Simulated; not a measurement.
**The vacancy V_O in SnO2 (P4_2/mnm) at charge −1**

Wanted: the geometry of V_O at charge −1 in SnO2 (P4_2/mnm), and the states that it brings. We take a cell of 36 host atoms with 1 O taken out.

Calculated with an electronic-structure code; plane-wave PAW DFT, r2SCAN; relaxation and single points of a defect supercell at fixed charge in a uniform background.

## Step 1: Set-up

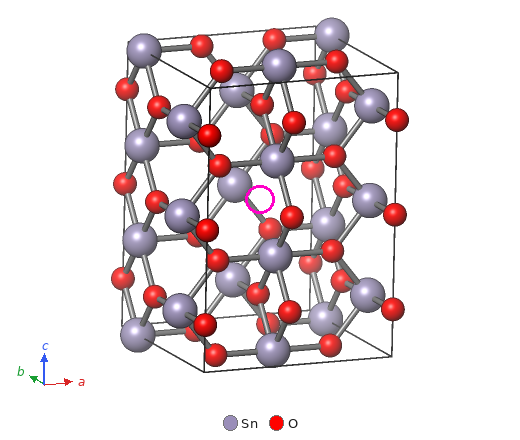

The starting structure, seen slightly off an axis (tin purple, oxygen red). A ring marks the centre wherever it is empty. Some periodic images of atoms are drawn too.

The cell holds 35 atoms: 12 Sn and 23 O. Its edges and angles: a = 6.728 Å, b = 6.728 Å, c = 9.602 Å, α = 90.0°, β = 90.0°, γ = 90.0°. It derives from SnO2 (space group P4_2/mnm). Nearest the centre at fractional (0.500, 0.694, 0.500): Sn14 at 2.06 Å, Sn27 at 2.07 Å, Sn16 at 2.07 Å, O18 at 2.61 Å, O33 at 2.92 Å, O22 at 2.92 Å, O21 at 2.92 Å, O34 at 2.92 Å. The cell carries charge −1.

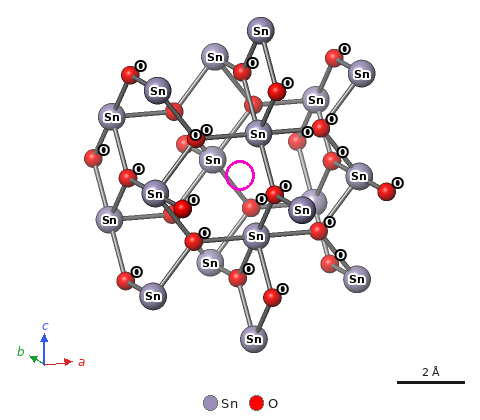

The atoms within 5 Å of the centre. A ring marks the centre wherever it is empty.

Coordinates:

```xyz
35
Lattice="4.7578 4.7578 0.0000 -4.7578 4.7578 0.0000 0.0000 0.0000 9.6020" Properties=species:S:1:pos:R:3 pbc="T T T"
Sn   -2.3789    2.3789    1.6003
Sn    2.3789    2.3789    1.6003
Sn    0.0000    0.0000    0.0000
Sn    0.0000    4.7578    0.0000
O    -3.8345    3.8345    1.6003
O     0.9233    3.8345    1.6003
O    -0.9233    0.9233    1.6003
O    -0.9233    5.6810    1.6003
O     1.4556    1.4556    0.0000
O     1.4556    6.2134    0.0000
O    -1.4556    3.3022    0.0000
O     3.3022    3.3022    0.0000
Sn   -2.3789    2.3789    4.8010
Sn    2.3789    2.3789    4.8010
Sn    0.0000    0.0000    3.2007
Sn    0.0000    4.7578    3.2007
O    -3.8345    3.8345    4.8010
O     0.9233    3.8345    4.8010
O    -0.9233    0.9233    4.8010
O     1.4556    1.4556    3.2007
O     1.4556    6.2134    3.2007
O    -1.4556    3.3022    3.2007
O     3.3022    3.3022    3.2007
Sn   -2.3789    2.3789    8.0017
Sn    2.3789    2.3789    8.0017
Sn    0.0000    0.0000    6.4014
Sn    0.0000    4.7578    6.4014
O    -3.8345    3.8345    8.0017
O     0.9233    3.8345    8.0017
O    -0.9233    0.9233    8.0017
O    -0.9233    5.6810    8.0017
O     1.4556    1.4556    6.4014
O     1.4556    6.2134    6.4014
O    -1.4556    3.3022    6.4014
O     3.3022    3.3022    6.4014
```

Screening for the image-charge correction: ε∞ = (4.60, 4.60, 4.91), ε0 = (13.48, 13.48, 10.42), from a response run on this crystal (DFPT, PBEsol) at that run's own cell.

The cell's shortest repeat is 6.7 Å.

The run is spin-polarised, with the moment locked to 1 μB.

## Step 2: Relaxing the atoms, r2SCAN

Each atom starts 0.05 Å or so off its site in a random direction: a symmetric start keeps its symmetry, and would miss off-centre moves and Jahn–Teller distortions. Forces are taken at one point at (¼, ¼, ¼). The cell holds 1 electron more than the neutral one, with a uniform background that keeps it neutral on the whole. The electron count is odd, so at least one spin is unpaired; this run locks the moment at 1 μB.

File qm1_M1.relax/input.yaml:

```yaml
crystal:
  lattice:
    - [4.75775154, 4.75775154, 0.0]
    - [-4.75775154, 4.75775154, 0.0]
    - [0.0, 0.0, 3.20068146]
  atoms:
    - { symbol: Sn, position: [0.0, 0.5, 0.5] }
    - { symbol: Sn, position: [0.5, 0.0, 0.5] }
    - { symbol: Sn, position: [0.0, 0.0, 0.0] }
    - { symbol: Sn, position: [0.5, 0.5, 0.0] }
    - { symbol: O, position: [0.0, 0.80594277, 0.5] }
    - { symbol: O, position: [0.5, 0.30594277, 0.5] }
    - { symbol: O, position: [0.0, 0.19405723, 0.5] }
    - { symbol: O, position: [0.5, 0.69405723, 0.5] }
    - { symbol: O, position: [0.30594277, 0.0, 0.0] }
    - { symbol: O, position: [0.80594277, 0.5, 0.0] }
    - { symbol: O, position: [0.19405723, 0.5, 0.0] }
    - { symbol: O, position: [0.69405723, 0.0, 0.0] }
  supercell: [1, 1, 3]
  defects: [{ vacancy: 19 }]
total_charge: -1
basis:
  ecutwfc: 500
  xc_grid: 2
hamiltonian:
  xc: r2scan
  pseudopotentials: { kind: paw, paw: { folder: soft_1 } }
kpoints:
  mp_grid: { grid: [1, 1, 1], shift: [0.25, 0.25, 0.25] }
magnetization:
  spin_polarized: true
  initial_magnetization: 1
  spin_locking: { lock_magnetization: hard }
scf:
  occupations: { method: fixed }
  max_iter: 100
output:
  forces: true
  charged_corrections: { epsilon: [4.6, 4.6, 4.91], static_epsilon: [13.48, 13.48, 10.42] }
relax:
  f_tol: 0.02
  max_steps: 80
  random_displacement: { amplitude: 0.05, seed: 938 }
checkpoint:
  write: "../qm1_M1.relax.run"
  compress: false
  write_wavefunctions: true
  write_every: 100000
```

Run with:

```
$ dft run input.yaml --threads 4 --pin off --max-ram 7536MiB --backend cpu --events-out ev --progress --plain --runs-dir out
```

Numbers of over 12 decimals in the logs are rounded to 6 here.

Output:

```text
[... repeated set-up lines and file paths are left out, and long positions are rounded to six places ...]
Warning: This run holds its total moment fixed (magnetization.spin_locking.lock_magnetization: hard) and mixes its density by anderson or broyden (scf.mixing.algorithm, typed or taken by auto). [...]
Engine: dft, aarch64-unknown-linux-gnu
Pseudopotentials: kind: paw
Pseudopotential: Sn, paw, valence charge 14, recommended cutoff 500 eV (meta_gga), soft_1/Sn.paw
Pseudopotential: O, paw, valence charge 6, recommended cutoff 500 eV (meta_gga), soft_1/O.paw
Functional definition: r2SCAN
  parameter k0 = 0.174
  parameter k1 = 0.065
  parameter a1 = 4.9479
  exchange = r2scan_x(k0 = k0, k1 = k1, a1 = a1)
  correlation = r2scan_c
Crystal: 35 atoms, lattice volume = 434.708 Å³
Basis set: ecut = 500 eV, 11099 PW (Γ), exchange–correlation on 100×100×144 points (8 copies of the dense FFT grid, shifted against one another)
Bands: 189, of which v1, the nominal top of the filled ones, is band 154 counted from 1 (153 counted from 0)
Symmetry: 1 space group operations
k-points: 1
Non-local potential: Sn, projectors of the file, l = 0: 2, l = 1: 2, l = 2: 2, l = 3: 1
Non-local potential: O, projectors of the file, l = 0: 2, l = 1: 2, l = 2: 1
PAW form: soft (Blöchl's): semilocal exchange-correlation on the pseudo side does not see the compensation charge
PAW frozen core: Sn, regenerated for the run's functional (the file was generated under x = pbe(κ = 0.804, μ = 0.219515), c = pbe(β = 0.066725))
PAW frozen core: O, regenerated for the run's functional (the file was generated under x = pbe(κ = 0.804, μ = 0.219515), c = pbe(β = 0.066725))
PAW one-centre angular grid: Sn, 590 points (default); XC on 160 Gauss nodes
PAW one-centre angular grid: O, 302 points (default); XC on 160 Gauss nodes
Initial density: superposition of atomic densities (chi_scale 0.1, normalization cell, long waves kept (reshape's long-wave potential 0.30 eV rms))
Starting moments: Σ|m| = 1 μB on 35 of 35 sites
Initial wavefunctions: pseudopotential atomic-orbital guess
Functional: x = r2scan, c = r2scan; τ floored in thin density (d = 2e-4 eV/Å³)
SCF iter   1: F=—  HF=-85531.965866 eV  |F-HF|=—  |Δ(HF+E_count)|=         —  Δρ=3.80e-2 (↑3.65e-2 ↓3.80e-2)  dr2=2.05e1  dr2_τ=7.11e-1  dr2_m=3.01e-2  M=1.000 μB ∫|m|=1.011 μB  β_m=1.20  ethr=3.10e-3  ⟨swp⟩=4.0  Hψ=1213  notcnv=0  defer=66
preconditioner: auto → Resta (q_TF=auto, 2.575 Å⁻¹)  ε∞=3.2  [insulator: Δε(μ)=0.204 eV  Ē_g=20.941 eV  n_scr=122 (ndim 8)  ℏωp=31.2 eV  f_vac=0.000  ε∞_Penn≈3.2]
spin=Collinear: Resta preconditioning applied to the charge; magnetization (m = ρ↑ − ρ↓) channel mixes plain (no charge-response kernel on spin).
SCF iter   2: F=—  HF=-85531.199030 eV  |F-HF|=—  |Δ(HF+E_count)|=   7.67e-1  Δρ=2.48e-2 (↑2.48e-2 ↓2.46e-2)  dr2=8.15e0  dr2_τ=5.48e-2  dr2_m=1.11e-3  M=1.000 μB ∫|m|=1.096 μB  β_m=1.20  ethr=3.10e-3  ⟨swp⟩=3.0  Hψ=664  notcnv=0  defer=66  κ⁻¹=1.0e0(r=1)
SCF iter   3: F=—  HF=-85531.536136 eV  |F-HF|=—  |Δ(HF+E_count)|=   3.37e-1  Δρ=1.27e-2 (↑1.24e-2 ↓1.27e-2)  dr2=1.40e0  dr2_τ=2.03e-2  dr2_m=1.56e-3  M=1.000 μB ∫|m|=1.186 μB  β_m=1.20  ethr=2.66e-3  ⟨swp⟩=3.0  Hψ=636  notcnv=0  defer=66  κ⁻¹=9.7e-2(r=2)
SCF iter   4: F=—  HF=-85531.735191 eV  |F-HF|=—  |Δ(HF+E_count)|=   1.99e-1  Δρ=6.25e-3 (↑6.25e-3 ↓6.16e-3)  dr2=2.99e-1  dr2_τ=7.02e-3  dr2_m=2.46e-4  M=1.000 μB ∫|m|=1.183 μB  β_m=1.20  ethr=4.57e-4  ⟨swp⟩=2.0  Hψ=418  notcnv=0  defer=67  κ⁻¹=1.5e-2(r=3)
SCF iter   5: F=—  HF=-85531.787985 eV  |F-HF|=—  |Δ(HF+E_count)|=   5.28e-2  Δρ=1.42e-3 (↑1.42e-3 ↓1.37e-3)  dr2=2.26e-2  dr2_τ=4.03e-4  dr2_m=3.26e-4  M=1.000 μB ∫|m|=1.144 μB  β_m=1.20  ethr=9.74e-5  ⟨swp⟩=2.0  Hψ=437  notcnv=0  defer=67  κ⁻¹=1.1e-3(r=4)
SCF iter   6: F=—  HF=-85531.799092 eV  |F-HF|=—  |Δ(HF+E_count)|=   1.11e-2  Δρ=7.73e-4 (↑6.80e-4 ↓7.73e-4)  dr2=4.66e-3  dr2_τ=1.10e-4  dr2_m=6.36e-5  M=1.000 μB ∫|m|=1.139 μB  β_m=1.20  ethr=7.37e-6  ⟨swp⟩=3.0  Hψ=506  notcnv=0  defer=67  κ⁻¹=3.5e-4(r=5)
SCF iter   7: F=—  HF=-85531.800784 eV  |F-HF|=—  |Δ(HF+E_count)|=   1.69e-3  Δρ=3.89e-4 (↑3.89e-4 ↓3.52e-4)  dr2=1.22e-3  dr2_τ=2.83e-5  dr2_m=1.90e-5  M=1.000 μB ∫|m|=1.138 μB  β_m=1.20  ethr=1.52e-6  ⟨swp⟩=2.5  Hψ=647  notcnv=0  defer=67  κ⁻¹=9.6e-5(r=6)
SCF iter   8: F=—  HF=-85531.801465 eV  |F-HF|=—  |Δ(HF+E_count)|=   6.80e-4  Δρ=1.65e-4 (↑1.63e-4 ↓1.65e-4)  dr2=2.57e-4  dr2_τ=5.46e-6  dr2_m=2.68e-6  M=1.000 μB ∫|m|=1.138 μB  β_m=1.20  ethr=3.96e-7  ⟨swp⟩=2.5  Hψ=543  notcnv=0  defer=67  κ⁻¹=1.8e-5(r=7)
SCF iter   9: F=—  HF=-85531.801570 eV  |F-HF|=—  |Δ(HF+E_count)|=   1.05e-4  Δρ=6.68e-5 (↑6.68e-5 ↓6.63e-5)  dr2=4.99e-5  dr2_τ=6.13e-7  dr2_m=3.56e-7  M=1.000 μB ∫|m|=1.137 μB  β_m=1.20  ethr=8.38e-8  ⟨swp⟩=2.0  Hψ=460  notcnv=0  defer=67  κ⁻¹=2.7e-6(r=8)
SCF iter  10: F=—  HF=-85531.801585 eV  |F-HF|=—  |Δ(HF+E_count)|=   1.42e-5  Δρ=2.54e-5 (↑2.46e-5 ↓2.54e-5)  dr2=8.09e-6  dr2_τ=8.01e-8  dr2_m=8.49e-8  M=1.000 μB ∫|m|=1.136 μB  β_m=1.20  ethr=3.26e-9  ⟨swp⟩=4.5  Hψ=1142  notcnv=0  κ⁻¹=1.4e-6(r=8)
SCF iter  11: F=-85531.801588 eV  HF=-85531.801587 eV  |F-HF|=3.75e-7  |Δ(HF+E_count)|=   2.75e-6  Δρ=1.27e-5 (↑1.27e-5 ↓1.21e-5)  dr2=1.18e-6  dr2_τ=3.10e-8  dr2_m=2.62e-8  M=1.000 μB ∫|m|=1.136 μB  ethr=2.63e-9  ⟨swp⟩=4.0  Hψ=1055  notcnv=0
SCF 1 converged in 11 iterations: F = -85531.801588 eV  dr2 = 1.18e-6
  greatest PAW one-centre occupation: 0.996 electrons in one spin orbital (limit 2), on the Sn atom at site 25 (counted from 0), in its partial waves of l = 2
relax step   1: F+E_penalty+E_count = -85531.80158766 eV  Δ(F+E_penalty+E_count) = +0.000e0 eV  max|allowed force component| = 1.903e0 eV/Å  Δτ_max = 0.0000 Å  (11 SCF iters, dr2 threshold 1.00e-5 eV, accepted)
[... the SCF cycles and remarks between the steps are left out from here to the last step ...]
relax step   2: F+E_penalty+E_count = -85532.62344140 eV  Δ(F+E_penalty+E_count) = -8.219e-1 eV  max|allowed force component| = 5.961e-1 eV/Å  Δτ_max = 0.1559 Å  (9 SCF iters, dr2 threshold 1.00e-4 eV, accepted)
relax step   3: F+E_penalty+E_count = -85532.75405526 eV  Δ(F+E_penalty+E_count) = -1.306e-1 eV  max|allowed force component| = 2.042e-1 eV/Å  Δτ_max = 0.0548 Å  (9 SCF iters, dr2 threshold 2.22e-5 eV, accepted)
relax step   4: F+E_penalty+E_count = -85532.75937879 eV  Δ(F+E_penalty+E_count) = -5.324e-3 eV  max|allowed force component| = 2.240e-1 eV/Å  Δτ_max = 0.0765 Å  (9 SCF iters, dr2 threshold 4.09e-6 eV, accepted)
[...]
SCF iter   1: F=—  HF=-85532.784891 eV  |F-HF|=—  |Δ(HF+E_count)|=         —  Δρ=1.10e-6 (↑1.10e-6 ↓1.09e-6)  dr2=1.12e-8  dr2_τ=1.81e-10  dr2_m=8.71e-11  M=1.000 μB ∫|m|=1.138 μB  β_m=1.20  ethr=3.66e-12  ⟨swp⟩=1.5  Hψ=1207  notcnv=0
SCF iter   2: F=-85532.784891 eV  HF=-85532.784891 eV  |F-HF|=1.52e-8  |Δ(HF+E_count)|=   1.41e-8  Δρ=8.22e-7 (↑8.02e-7 ↓8.22e-7)  dr2=6.71e-9  dr2_τ=9.56e-11  dr2_m=8.20e-12  M=1.000 μB ∫|m|=1.138 μB  ethr=3.65e-12  ⟨swp⟩=3.0  Hψ=696  notcnv=0
SCF 9 converged in 2 iterations: F = -85532.784891 eV  dr2 = 6.71e-9
NSCF: frozen V_eff on 1 k-points
the band table was solved once a step of the walk had ended and its energy, with any forces and stress, was formed, with the checks that follow a solve (1282 applications of the Hamiltonian). They found nothing against the state; [...]
SCF converged after 2 iterations
Stability not checked: this state was not tested for a lower state beside it, because the mixer in use, unlike msr1, does not test its closes by its own steps (another_mixer; see scf.mixing.algorithm and scf.lower_state_search)
Magnetization: 1.0000 μB (154.0000 up, 153.0000 down)
Absolute magnetization: 1.1344 μB (∫|ρ↑−ρ↓|, with the PAW one-centre terms)
Spin contamination: 0.0076 ħ² per cell (⟨S²⟩ above its minimum at these occupations)
Per-site moments (μB) at R_I (Å): [(0.00823081, 0.846053), (0.0030299, 0.843892), (0.0036878, 0.848185), [... 32 left out ...]
Free energy (F): -85532.784891 eV
Harris-Foulkes:  -85532.784891 eV  (|F-HF|=1.52e-8)
Internal energy: -85532.784891 eV  (E = F + TS)
E sigma→0 (E₀):  -85532.784891 eV
Fermi energy:    11.795851 (↑ 11.795851, ↓ 9.849513) eV
--- Per-component energies (eV) ---
  E_band       = -996.413799
  E_kinetic    = 5972.941896
  E_local      = -19181.730156  (includes V_loc(G=0)·N_el)
  E_nonlocal   = 2938.884510
  E_hartree    = 8776.714532
  E_xc         = -3018.672192
  E_vxc        = -3371.145588  (∫ρ·V_xc dr)
  E_paw        = -56590.247210  (= ΣΔE_a)
  E_vpaw       = -5120.523308  (= ΣTr[D̂ρ^β])
  E_aug_tail   = 0.007135  (compensation charges beyond the density's cutoff)
  E_vtau       = 211.722395  (kinetic-family band-sum trace: ∫τ·v_τ [+ j·A + Jᵃ·Aᵃ] dr)
  E_ewald      = -24438.772614
  E_core_change = 8.089208  (= ΣΔE_core)
  E_smearing   = -0.000000  (= −TS)
  E_closure    = 0.000000  (closes the sum)
  E_deformation_potential = -17.431331  (in the stress; not in F)
  Σ components = -85532.784891   (vs F -85532.784891, Δ=0.00e0)
--- Forces (eV/Å), atoms counted from 1 ---
  atom   1  Sn     0.00272876     0.00239892     0.00007347
  atom   2  Sn    -0.00639693     0.00613261     0.00504283
  atom   3  Sn     0.00210792     0.00252792     0.00222523
  atom   4  Sn     0.00515070    -0.00640621     0.01624202
  atom   5  O      0.00148148    -0.00091259    -0.00088812
  atom   6  O      0.00849499    -0.00599309    -0.01520462
  atom   7  O     -0.00110922    -0.00077707     0.00167953
  atom   8  O     -0.00280081     0.00193682    -0.00235756
  atom   9  O      0.00014841    -0.00058305    -0.00214235
  atom  10  O     -0.00320418    -0.00640936    -0.00383104
  atom  11  O      0.00262521     0.00251558    -0.00322773
  atom  12  O     -0.00160857     0.00061072     0.00020757
  atom  13  Sn     0.00558599     0.00166242     0.00111011
  atom  14  Sn    -0.00400266    -0.00262991    -0.00830420
  atom  15  Sn    -0.00313984     0.00339147     0.01123229
  atom  16  Sn    -0.01075734     0.00870638     0.00530384
  atom  17  O      0.00091030    -0.00215452    -0.00029102
  atom  18  O     -0.00545704     0.01137566     0.01684958
  atom  19  O     -0.00395410    -0.00178822    -0.00014233
  atom  20  O      0.00325068    -0.00395017     0.00408273
  atom  21  O      0.00457514     0.00210867     0.00055132
  atom  22  O     -0.00589664    -0.00493932    -0.00081677
  atom  23  O      0.00464737     0.00133459     0.00415774
  atom  24  Sn     0.00147011     0.00070582     0.00288633
  atom  25  Sn    -0.00070496    -0.00433479    -0.00314729
  atom  26  Sn     0.00385381     0.00202913    -0.01019363
  atom  27  Sn     0.00913194    -0.01430494     0.00576053
  atom  28  O     -0.00081402     0.00083966    -0.00295625
  atom  29  O     -0.00158922     0.00724701    -0.00962208
  atom  30  O     -0.00161177    -0.00107154    -0.00216283
  atom  31  O     -0.00012278     0.00170188    -0.00669571
  atom  32  O      0.00376684     0.00261172     0.00046015
  atom  33  O     -0.00565865    -0.00154676    -0.00046698
  atom  34  O     -0.00202313     0.00454331    -0.00421675
  atom  35  O     -0.00365774     0.00054007    -0.00146782
  max |Σ_I F_I| component: 7.12e-3 eV/Å
--- Charged-cell corrections in eV (Makov–Payne, q = -1.000 e, ε = [13.480, 13.480, 10.420]) ---
  F (periodic)     = -85532.784891  (uncorrected; the corrections below are reported, never added to it)
  E_corr1          = +0.198651  (monopole, q²α_M/2ε̄L, of the cell on which ε is isotropic)
  F Makov-Payne    = -85532.586240  (F + E_corr1; no measured alignment; for a localised charge, not one spread in a band: unchecked)
  no potential alignment in this run, which stands beside a crystal: run the host's input off dft write-host-input, and read the two finished runs by dft place-levels (neither reads a slab, a wire or a sheet, whose cell leaves a vacuum)
--- Band table (eV) ---
  k-point 0 ↑: bands = ["-12.8670", "-12.8434", "-12.8147", "-12.7201", [... 181 left out ...] "20.2956", "20.3681", "20.4829", "20.8167"]
  k-point 0 ↓: bands = ["-12.8588", "-12.8336", "-12.8058", "-12.7084", [... 181 left out ...] "20.3347", "20.4585", "20.5547", "20.8655"]
--- Relaxed structure (8 steps of the walk, 8 accepted, 0 SCFs on fresh bases) ---
  F+E_penalty+E_count = -85532.78489064 eV   max|allowed force component| = 1.686e-2 eV/Å
  atoms:
    - { symbol: Sn, position: [-0.000609, 0.502802, 0.165783] }
    - { symbol: Sn, position: [0.500807, 0.002357, 0.167455] }
    - { symbol: Sn, position: [0.000546, 0.003638, 0.000355] }
    - { symbol: Sn, position: [0.500115, 0.503250, -0.000213] }
    - { symbol: O, position: [0.001378, 0.807621, 0.164674] }
    - { symbol: O, position: [0.501797, 0.309855, 0.168347] }
    - { symbol: O, position: [-0.001716, 0.197259, 0.166062] }
    - { symbol: O, position: [0.499384, 0.696307, 0.165467] }
    - { symbol: O, position: [0.306212, 0.005957, 0.000900] }
    - { symbol: O, position: [0.806079, 0.503383, -0.000670] }
    - { symbol: O, position: [0.194360, 0.500585, -3.255311157397302e-5] }
    - { symbol: O, position: [0.694949, 0.003565, 0.000724] }
    - { symbol: Sn, position: [0.000262, 0.500456, 0.498961] }
    - { symbol: Sn, position: [0.500933, -0.027454, 0.502890] }
    - { symbol: Sn, position: [0.000669, 0.001593, 0.332581] }
    - { symbol: Sn, position: [0.499619, 0.498715, 0.340469] }
    - { symbol: O, position: [0.002448, 0.807637, 0.500330] }
    - { symbol: O, position: [0.503946, 0.284008, 0.503458] }
    - { symbol: O, position: [-0.000620, 0.195158, 0.500312] }
    - { symbol: O, position: [0.302671, 0.001890, 0.329063] }
    - { symbol: O, position: [0.808103, 0.502376, 0.333328] }
    - { symbol: O, position: [0.191105, 0.501931, 0.332760] }
    - { symbol: O, position: [0.698496, -0.002286, 0.329419] }
    - { symbol: Sn, position: [0.000850, 0.503640, 0.833620] }
    - { symbol: Sn, position: [0.500362, 0.003589, 0.834840] }
    - { symbol: Sn, position: [0.000532, 0.002655, 0.668416] }
    - { symbol: Sn, position: [0.500561, 0.499810, 0.659657] }
    - { symbol: O, position: [0.001970, 0.807519, 0.835911] }
    - { symbol: O, position: [0.501745, 0.311057, 0.831754] }
    - { symbol: O, position: [0.000636, 0.199378, 0.835103] }
    - { symbol: O, position: [0.498570, 0.695858, 0.831963] }
    - { symbol: O, position: [0.301114, 0.003877, 0.674116] }
    - { symbol: O, position: [0.807582, 0.506150, 0.665380] }
    - { symbol: O, position: [0.193412, 0.503523, 0.665399] }
    - { symbol: O, position: [0.700144, 0.000228, 0.674844] }
```

Wall time 1.9 min (4 threads of Arm Neoverse V2, shared host); peak memory 1.5 GiB.

(Part 1 of 2 ends here.)

[Logs are printed without paths, hosts, clocks, repeated set-up lines and the standing remarks that a program may print on its own settings, such as how far it seeks lower states.]

[Hosts, paths, dates, database ids (printed as entryN), source tags and the programs' standing remarks are cut or masked in the printed files.]

[A defect's name tells the site on which it was built; relaxed atoms can leave that site.]

[For some hosts the program warned that the k-mesh of the response run may be too coarse for force constants and the static dielectric constant; such warnings are not shown here.]
